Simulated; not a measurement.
# NaFeAs seen along its three axes

NaFeAs (space group P4/nmm, No. 129), with a = 3.867 Å and c = 6.892 Å. Cell and atoms were relaxed with PBEsol.

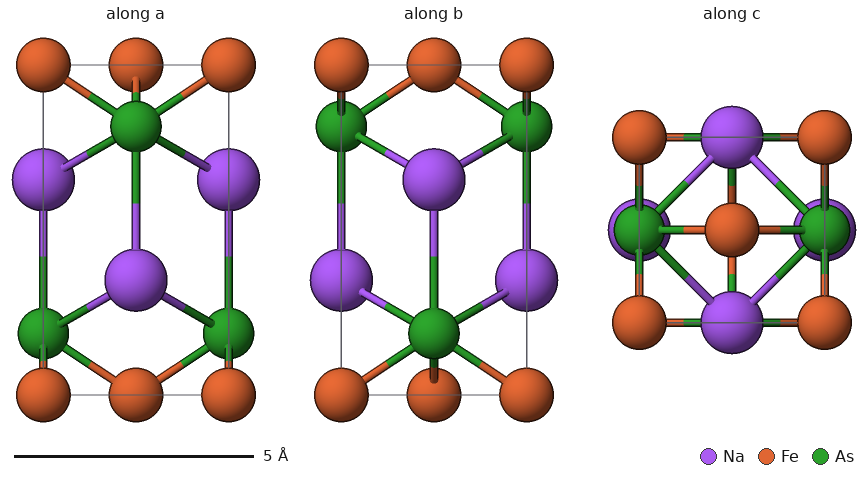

Down c the outline of the cell is a square, 3.87 Å on a side. The other two views show the cell's height c = 6.89 Å.

Atoms that lie behind one another merge in such a view: the 18 balls drawn show at 12 places down a, 12 places down b and 9 places down c.

Cost of the run (cell relaxation, PBEsol, spin-polarised, NaFeAs, 6 atoms, k-mesh 12×12×6, cutoff 420 eV): 2.9 min of wall time on 8 threads of Arm Neoverse V1, shared host.
